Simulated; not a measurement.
# SrBr2 (Pnma):V_Br (site 1), thermodynamic levels from a 72-atom cell

Charge states of V_Br (site 1) in SrBr2 (Pnma), set against the band edges. Model: a cell of 72 host atoms with 1 Br taken out.

Program: an electronic-structure code. Level of theory: place-levels on PBEsol runs: charge-transition levels and formation energies with image-charge correction and potential alignment at the atomic sites; PAW set soft_1. Results are calculated unless marked as measured.

### Step 1. The structure

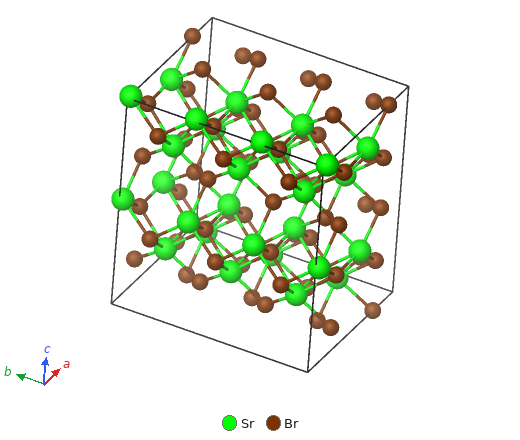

The starting structure, seen from a free direction (strontium green, bromine brown). Bonds to atoms that aren't drawn are left out. Some periodic images of atoms are drawn too.

The cell holds 71 atoms: 24 Sr and 47 Br. Cell: a = 11.228 Å, b = 14.057 Å, c = 15.403 Å, α = 90.0°, β = 90.0°, γ = 90.0°. It derives from SrBr2 (space group Pnma). Nearest the centre at fractional (0.625, 0.417, 0.440): Sr4 at 3.04 Å, Sr28 at 3.04 Å, Sr36 at 3.05 Å, Br11 at 3.79 Å, Br34 at 3.79 Å, Br30 at 3.84 Å, Br41 at 3.87 Å, Br5 at 4.06 Å.

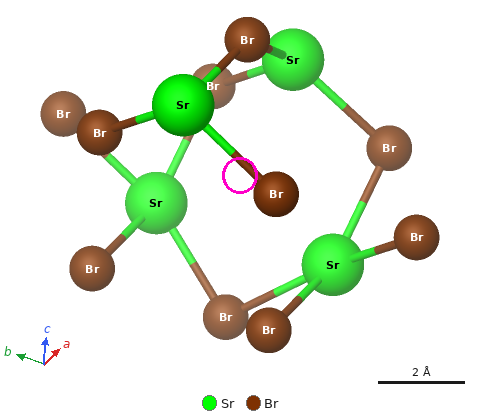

The atoms within 5 Å of the centre. A ring marks the centre wherever it is empty.

Coordinates:

```xyz
71
Lattice="11.2284 0.0000 0.0000 0.0000 14.0567 0.0000 0.0000 0.0000 15.4034" Properties=species:S:1:pos:R:3 pbc="T T T"
Sr    9.3400    1.1714    1.0496
Sr    1.8883    3.5142    6.6521
Sr    3.7258    1.1714    2.8012
Sr    7.5025    3.5142    4.9005
Br    4.3842    3.5142    4.7567
Br    6.8442    1.1714    2.9450
Br    1.4026    1.1714    4.7745
Br    1.2300    1.1714    0.9059
Br    7.0168    1.1714    6.7780
Br    9.8258    3.5142    2.9272
Br    9.9984    3.5142    6.7958
Br    4.2116    3.5142    0.9236
Sr    9.3400    1.1714    8.7513
Sr    1.8883    3.5142   14.3538
Sr    3.7258    1.1714   10.5029
Sr    7.5025    3.5142   12.6022
Br    4.3842    3.5142   12.4584
Br    6.8442    1.1714   10.6466
Br    1.4026    1.1714   12.4762
Br    1.2300    1.1714    8.6076
Br    7.0168    1.1714   14.4797
Br    9.8258    3.5142   10.6289
Br    9.9984    3.5142   14.4975
Br    4.2116    3.5142    8.6253
Sr    9.3400    5.8570    1.0496
Sr    1.8883    8.1997    6.6521
Sr    3.7258    5.8570    2.8012
Sr    7.5025    8.1997    4.9005
Br    4.3842    8.1997    4.7567
Br    6.8442    5.8570    2.9450
Br    1.4026    5.8570    4.7745
Br    1.2300    5.8570    0.9059
Br    9.8258    8.1997    2.9272
Br    9.9984    8.1997    6.7958
Br    4.2116    8.1997    0.9236
Sr    9.3400    5.8570    8.7513
Sr    1.8883    8.1997   14.3538
Sr    3.7258    5.8570   10.5029
Sr    7.5025    8.1997   12.6022
Br    4.3842    8.1997   12.4584
Br    6.8442    5.8570   10.6466
Br    1.4026    5.8570   12.4762
Br    1.2300    5.8570    8.6076
Br    7.0168    5.8570   14.4797
Br    9.8258    8.1997   10.6289
Br    9.9984    8.1997   14.4975
Br    4.2116    8.1997    8.6253
Sr    9.3400   10.5425    1.0496
Sr    1.8883   12.8853    6.6521
Sr    3.7258   10.5425    2.8012
Sr    7.5025   12.8853    4.9005
Br    4.3842   12.8853    4.7567
Br    6.8442   10.5425    2.9450
Br    1.4026   10.5425    4.7745
Br    1.2300   10.5425    0.9059
Br    7.0168   10.5425    6.7780
Br    9.8258   12.8853    2.9272
Br    9.9984   12.8853    6.7958
Br    4.2116   12.8853    0.9236
Sr    9.3400   10.5425    8.7513
Sr    1.8883   12.8853   14.3538
Sr    3.7258   10.5425   10.5029
Sr    7.5025   12.8853   12.6022
Br    4.3842   12.8853   12.4584
Br    6.8442   10.5425   10.6466
Br    1.4026   10.5425   12.4762
Br    1.2300   10.5425    8.6076
Br    7.0168   10.5425   14.4797
Br    9.8258   12.8853   10.6289
Br    9.9984   12.8853   14.4975
Br    4.2116   12.8853    8.6253
```

Screening for the image-charge correction: ε∞ = (3.26, 3.26, 3.29), ε0 = (6.43, 6.55, 6.35), from a response run on this crystal (DFPT, PBEsol) at that run's own cell.

The cell's shortest repeat is 11.2 Å.

### Step 2. What was run first

Levels follow from differences of total energies between charge states, each relaxed by itself.

Random displacements of about 0.05 Å break the site symmetry at the start, so that the relaxation can reach a distorted minimum if there is one. Forces are taken at one point at (¼, ¼, ¼). The cell holds 1 electron more than the neutral one, with a uniform background that keeps it neutral on the whole.

The sampling was tested on the host first: at the k-points planned (1x1x1 shifted 0.25 0.25 0.25) its energy lies 0.000 eV an atom from the dense-mesh value, under the bound of 0.02 eV set for this test; that bounds the host's error, not the defect's.

One of the inputs; charge, spin and start change from state to state.

Input file qm1.relax/input.yaml:

```yaml
crystal:
  lattice:
    - [11.2283681, 0.0, 0.0]
    - [0.0, 4.68556281, 0.0]
    - [0.0, 0.0, 7.70168959]
  atoms:
    - { symbol: Sr, position: [0.83182333, 0.25, 0.13628497] }
    - { symbol: Sr, position: [0.16817667, 0.75, 0.86371503] }
    - { symbol: Sr, position: [0.33182333, 0.25, 0.36371503] }
    - { symbol: Sr, position: [0.66817667, 0.75, 0.63628497] }
    - { symbol: Br, position: [0.39045606, 0.75, 0.61762279] }
    - { symbol: Br, position: [0.60954394, 0.25, 0.38237721] }
    - { symbol: Br, position: [0.12491414, 0.25, 0.6199282] }
    - { symbol: Br, position: [0.10954394, 0.25, 0.11762279] }
    - { symbol: Br, position: [0.62491414, 0.25, 0.8800718] }
    - { symbol: Br, position: [0.87508586, 0.75, 0.3800718] }
    - { symbol: Br, position: [0.89045606, 0.75, 0.88237721] }
    - { symbol: Br, position: [0.37508586, 0.75, 0.1199282] }
  supercell: [1, 3, 2]
  defects: [{ vacancy: 32 }]
total_charge: -1
basis:
  ecutwfc: 420
  xc_grid: 2
hamiltonian:
  xc: pbesol
  pseudopotentials: { kind: paw, paw: { folder: soft_1 }, xc_functional: pbe }
kpoints:
  mp_grid: { grid: [1, 1, 1], shift: [0.25, 0.25, 0.25] }
scf:
  occupations: { method: fixed }
  max_iter: 80
output:
  forces: true
  charged_corrections: { epsilon: [3.26, 3.26, 3.29], static_epsilon: [6.43, 6.55, 6.35] }
relax:
  f_tol: 0.02
  max_steps: 80
  random_displacement: { amplitude: 0.05, seed: 7255 }
checkpoint:
  write: "../qm1.relax.run"
  compress: false
  write_wavefunctions: true
  write_every: 100000
```

Command:

```console
> dft run input.yaml --threads 4 --pin off --max-ram 15073MiB --backend cpu --events-out ev --progress --plain --runs-dir out
```

The relaxed structure is kept and the sampling changed to a 2×2×2 shifted mesh.

The run of this state that the levels use, under PBEsol:

Input file qm1.point/input.yaml:

```yaml
crystal:
  checkpoint: "../qm1.relax.run"
  host: checkpoint
total_charge: -1
basis:
  ecutwfc: 420
  xc_grid: 2
hamiltonian:
  xc: pbesol
  pseudopotentials: { kind: paw, paw: { folder: soft_1 }, xc_functional: pbe }
kpoints:
  mp_grid: { grid: [2, 2, 2], shift: [0.5, 0.5, 0.5] }
scf:
  occupations: { method: fermi_dirac, width: 0.01 }
  max_iter: 80
output:
  forces: true
  eigenvalues: true
  charged_corrections:
    epsilon: [3.26, 3.26, 3.29]
    static_epsilon: [6.43, 6.55, 6.35]
    defect_position: [0.624914, 0.416667, 0.440036]
  eigenstates: { localisation: true }
  populations: true
  band_densities: [{ bands: [v1, v1] }, { bands: [c1, c1] }]
  write_density: true
  write_potential: true
  volumetric_format: npy
  elf: true
checkpoint:
  read: "../qm1.relax.run"
  write: "../qm1.point.run"
  compress: false
  write_wavefunctions: false
  write_every: 100000
```

Relaxations under PBEsol at one point at (¼, ¼, ¼); times on 4 threads of Arm Neoverse V1, shared host:

```
charge  moment (μB)  occupations    outcome  steps  largest displacement against the far atoms (Å)     time
    −1            0        fixed  converged      5                                            0.33  4.5 min
     0            1        fixed  converged      4                                            0.06    7 min
    +1            0        fixed  converged      5                                            0.51  4.5 min
    −1            2        fixed  converged     10                                            0.30   16 min
```

Single points under PBEsol at a 2×2×2 shifted mesh; times on 4 threads of Arm Neoverse V1, shared host:

```
charge  moment (μB)  occupations    outcome     time
    −1            0  fermi-dirac  converged    6 min
     0            1  fermi-dirac  converged   11 min
    +1            0  fermi-dirac  converged  5.9 min
    −1            2  fermi-dirac  converged   17 min
```

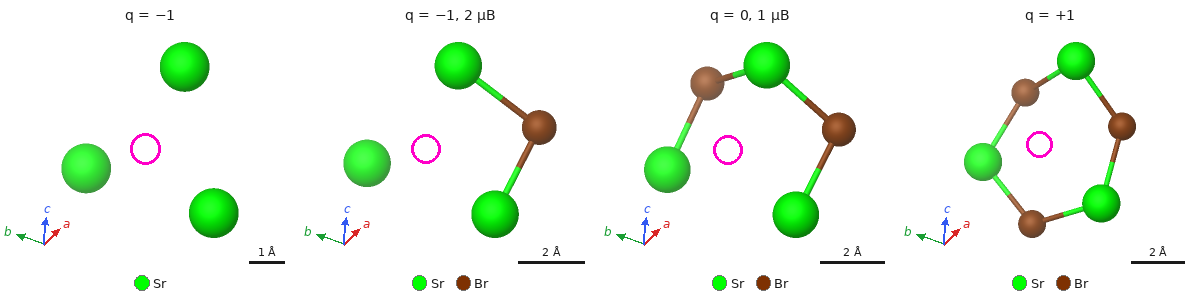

The structures near the centre after relaxation with PBEsol, by charge. A ring marks the centre wherever it is empty. Bonds to atoms that aren't drawn are left out.

Distances (Å) from the ideal centre to the nearest atoms after relaxation with PBEsol:

```
charge  moment (μB)       1.       2.       3.       4.       5.       6.
    −1            0  Sr 2.76  Sr 2.78  Sr 2.78  Br 3.83  Br 3.92  Br 3.94
    −1            2  Sr 2.79  Sr 2.83  Sr 2.97  Br 3.79  Br 3.83  Br 3.84
     0            1  Sr 2.98  Sr 2.98  Sr 3.00  Br 3.78  Br 3.79  Br 3.82
    +1            0  Sr 3.29  Sr 3.29  Br 3.44  Br 3.44  Sr 3.53  Br 3.56
```

### Step 3. Levels against the band edges, PBEsol

A charged cell interacts with its images and the background, and its potential has another zero than the host's. place-levels removes the first by a point-charge model, screened by the static dielectric constant since the ions have relaxed around the charge, and the second by comparing potentials at atoms far from the defect.

The host is a run of the defect-free crystal in the same cutoffs, grids and k-points, so that basis and sampling errors cancel in part in the differences. The host is run in a cell of 12 atoms on a matching mesh. Its band edges are searched through the zone by a band path, so the gap is smaller than, or equal to, that on the mesh. Chemical potentials are energies per atom of Br (solid Br2 (Cmce)), run with the same functional and cutoff.

Input file levels.point.yaml:

```yaml
host:
  run: host.point.run
states: [qm1.point.run, q0_M1.point.run, qp1.point.run, qm1_M2.point.run]
geometry_from:
  qm1.point.run: qm1.relax.run
  q0_M1.point.run: q0_M1.relax.run
  qp1.point.run: qp1.relax.run
  qm1_M2.point.run: qm1_M2.relax.run
  host.point.run: host.relax.run
chemical_potentials:
  Br:
    energy: -2736.484622
    dataset: "<sha256 of the dataset>"
epsilon: [3.26, 3.26, 3.29]
static_epsilon: [6.43, 6.55, 6.35]
vertical:
  - { from: qm1.point.run, to: qm1.point_neutral.run }
  - { from: qp1.point.run, to: qp1.point_neutral.run }
  - { from: qm1_M2.point.run, to: qm1_M2.point_neutral.run }
```

Command:

```console
> dft place-levels levels.point.yaml -- --threads 4 --pin off --max-ram 15073MiB
```

Numbers of over 12 decimals in the logs are rounded to 6 here.

What it wrote:

```text
[... repeated set-up lines and file paths are left out, and long positions are rounded to six places ...]
(+1/0) 3.691 eV above the valence edge, 0.733 eV under the conduction edge
(0/-1) 4.445 eV above the valence edge, in the conduction band
formation energy of charge +1: +0.214 eV with the Fermi level at the valence edge
formation energy of charge 0: +3.905 eV with the Fermi level at the valence edge
formation energy of charge -1: +8.351 eV with the Fermi level at the valence edge
vertical -1 to 0: no energy, since no alignment is typed
  the change from vertical[0].from (qm1.point.run) to vertical[0].to (qm1.point_neutral.run): by its potential at epsilon [3.26, 3.26, 3.29] it stands at 0.681 0.417 0.420, with an rms radius of about 2.9 Å (1.4 1.8 1.7 Å across the planes of the cell's [...]
vertical +1 to 0: no energy, since no alignment is typed
  the change from vertical[1].from (qp1.point.run) to vertical[1].to (qp1.point_neutral.run): by its potential at epsilon [3.26, 3.26, 3.29] it stands at 0.666 0.417 0.420, with an rms radius of about 3.5 Å (1.8 2.1 2.2 Å across the planes of the cell's [...]
vertical -1 to 0: no energy, since no alignment is typed
  the change from vertical[2].from (qm1_M2.point.run) to vertical[2].to (qm1_M2.point_neutral.run): by its potential at epsilon [3.26, 3.26, 3.29] it stands at 0.726 0.542 0.489, with an rms radius of about 3.2 Å (1.2 2.1 2.1 Å across the planes of the cell's [...]
  edges by pbesol, gap 4.424 eV; the host is sampled to repeats of 35.98 Å
  the defect's cells are sampled to repeats of 35.98 Å, like sampling
  charge +1: -212585.2973 eV with its correction of +0.109 eV, at epsilon [6.43, 6.55, 6.35], aligned at sites: -0.1204 eV, mean over 50 atomic sites at or beyond 5.61 Å from the defect at [0.6249, 0.4167, 0.4400], with +0.000000 for the charge's moments and [...]
  charge 0: +0.000 eV for its dipole among its images, +0.000 omitted
  charge -1: -212571.4766 eV with its correction of +0.301 eV, at epsilon [6.43, 6.55, 6.35], aligned at sites: -0.0721 eV, mean over 50 atomic sites at or beyond 5.61 Å from the defect at [0.6249, 0.4167, 0.4400], with +0.001503 for the charge's moments and [...]
  charge -1: states[3] (qm1_M2.point.run) stands 0.457 eV higher, with a moment of 2.00 μB against 0.00
  of states[2] (qp1.point.run): its displacements don't fall off away from the defect: farther atoms stand 0.035 Å off the host's places. [...]
  of states[1] (q0_M1.point.run): stability_check_not_made
  of states[0] (qm1.point.run): its displacements don't fall off away from the defect: farther atoms stand 0.03 Å off the host's places. [...]
  of states[3] (qm1_M2.point.run): its displacements don't fall off away from the defect: farther atoms stand 0.028 Å off the host's places. [...]
  of vertical[0].from (qm1.point.run): its displacements don't fall off away from the defect: farther atoms stand 0.03 Å off the host's places. [...]
  of vertical[0].to (qm1.point_neutral.run): its displacements don't fall off away from the defect: farther atoms stand 0.03 Å off the host's places. [...]
  of vertical[1].from (qp1.point.run): its displacements don't fall off away from the defect: farther atoms stand 0.035 Å off the host's places. [...]
  of vertical[1].to (qp1.point_neutral.run): its displacements don't fall off away from the defect: farther atoms stand 0.035 Å off the host's places. [...]
  of vertical[2].from (qm1_M2.point.run): its displacements don't fall off away from the defect: farther atoms stand 0.028 Å off the host's places. [...]
  of vertical[2].to (qm1_M2.point_neutral.run): its displacements don't fall off away from the defect: farther atoms stand 0.028 Å off the host's places. [...]
```

It took 0.53 s on 4 threads of Arm Neoverse V1, shared host.

Levels between the charges placed, in eV above the valence top:

```
        gap (eV)  (+1/0)  (0/−1)
PBEsol      4.42    3.69    4.45
```

Corrections by state:

```
charge  moment (μB)  image terms and alignment (eV)  band filling (eV)                               ε used  over the lowest of its charge, as the program ranks them, band filling apart (eV)
    +1          0.0                           0.109                  -  principal values (6.35, 6.43, 6.55)                                                                              0.000
     0          1.0                           0.000                  -                                    -                                                                              0.000
    −1          0.0                           0.301                  -  principal values (6.35, 6.43, 6.55)                                                                              0.000
    −1          2.0                           0.293                  -  principal values (6.35, 6.43, 6.55)                                                                              0.457
```

The charged structures listed were also run neutral, and place-levels reads from each pair, by the potential or the spins, how wide the charge is by which they differ; that can be the carrier of either run.

```
charge  rms radius (Å)  spread where it is widest against the cell (Å)  wide from (Å)  reading
    +1             3.5                                            1.75           1.94   narrow
    −1             2.9                                            1.84           2.43   narrow
```

The neutral runs of these pairs need not share the spin of the lowest neutral state, and very wide values only mean spread over the cell.

From the program's caveats on the states, each cut to its opening words:

- charge +1: its displacements don't fall off away from the defect: farther atoms stand 0.035 Å off the host's places
- charge 0 (1 μB): flagged: stability check not made
- charge −1: its displacements don't fall off away from the defect: farther atoms stand 0.03 Å off the host's places
- charge −1 (2 μB): its displacements don't fall off away from the defect: farther atoms stand 0.028 Å off the host's places
- charge −1 (2 μB): its moments are held at its close (magnetization.spin_locking), by a field of 0.037 eV a Bohr magneton, and its energy and levels are of the state that this [...]

Chemical potentials of the elements' reference phases, run alike. Formation energies (elemental references), with the Fermi level at the valence top and at the conduction bottom (gap 4.42 eV):

```
charge  at valence top (eV)  at conduction bottom (eV)  correction included (eV)
    +1                 0.21                       4.64                      0.11
     0                 3.91                       3.91                      0.00
    −1                 8.35                       3.93                      0.30
```

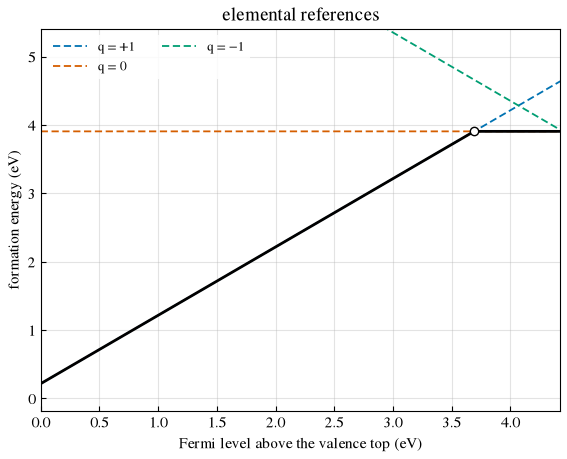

Formation energy against Fermi level; the thick line follows the lowest charge state and circles mark the transition levels.

The charge transition levels (eV, zero at the valence-band top of the host):

```
       conduction bottom  valence top
V_Br1               4.42         0.00
```

```
        level  energy (eV)
V_Br1  (+1/0)         3.69
V_Br1  (0/−1)         4.45
```

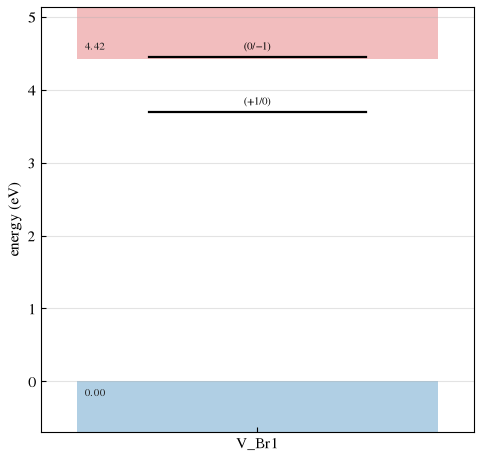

Charge transition levels. Shaded: valence and conduction bands.

### Step 4. Effect of the sampling

The relaxations' own energies give the levels at their sampling, for comparison.

Input file levels.relax_mesh.yaml:

```yaml
host:
  run: host.relax.run
states: [qm1.relax.run, q0_M1.relax.run, qp1.relax.run, qm1_M2.relax.run]
chemical_potentials:
  Br:
    energy: -2736.484622
    dataset: "<sha256 of the dataset>"
```

Command:

```console
> dft place-levels levels.relax_mesh.yaml -- --threads 4 --pin off --max-ram 15073MiB
```

What it wrote:

```text
(+1/0) 3.691 eV above the valence edge, 0.733 eV under the conduction edge
(0/-1) 4.445 eV above the valence edge, in the conduction band
formation energy of charge +1: +0.214 eV with the Fermi level at the valence edge
formation energy of charge 0: +3.905 eV with the Fermi level at the valence edge
formation energy of charge -1: +8.351 eV with the Fermi level at the valence edge
  edges by pbesol, gap 4.424 eV; the host is sampled to repeats of 17.99 Å
[... the lines on each state left out ...]
```

The job ended after 0.17 s (4 threads).

Levels between neighbouring charges, in eV above the valence top:

```
                        gap (eV)  (+1/0)  (0/−1)
one point at (¼, ¼, ¼)      4.42    3.69    4.45
  a 2×2×2 shifted mesh      4.42    3.69    4.45
```

Going from one point at (¼, ¼, ¼) to a 2×2×2 shifted mesh moves the levels that carry no band-filling term by up to 0.00 eV and formation energies against the elements by up to 0.00 eV.

### Step 5. Results

- gap of the host: 4.42 eV (PBEsol)
- level (plus 1/0): 3.69 eV above the valence top
- level (0/minus 1): 4.45 eV above the valence top, past the conduction bottom
- lowest of the charges placed, just above the valence top (0.02 eV): +1
- lowest of the charges placed, just below the conduction bottom (0.02 eV): 0
- lowest formation energy at mid-gap of the charges run, elemental references: 2.43 eV

What this shows: Of the charges placed (−1, 0 and +1), the lowest changes at 3.69 eV (+1/0) above the valence top, in a gap of 4.42 eV. (0/−1) lies 0.02 eV from a band edge, less than the doubt on such levels. Charges above +1 were not placed, so these runs say nothing of levels that involve them. States placed: +1 at 0 μB; 0 at 1 μB; −1 at 0 μB and 2 μB. Other spin states or structures, where not listed, weren't placed. Going from one point at (¼, ¼, ¼) to a 2×2×2 shifted mesh moves the levels that carry no band-filling term by up to 0.00 eV and formation energies against the elements by up to 0.00 eV. Keep in mind: PBEsol makes the gap too small and tends to spread out bound carriers.

[Logs are printed without paths, hosts, clocks, repeated set-up lines and the standing remarks that a program may print on its own settings, such as how far it seeks lower states.]

[Hosts, paths, dates, database ids (printed as entryN), source tags and the programs' standing remarks are cut or masked in the printed files.]

[Where a table of states has a column of steps, it counts the stored structures, which are thinned; the runs took as many ionic steps or more.]

[A defect's name tells the site on which it was built; relaxed atoms can leave that site.]

[For some hosts the program warned that the k-mesh of the response run may be too coarse for force constants and the static dielectric constant; such warnings are not shown here.]
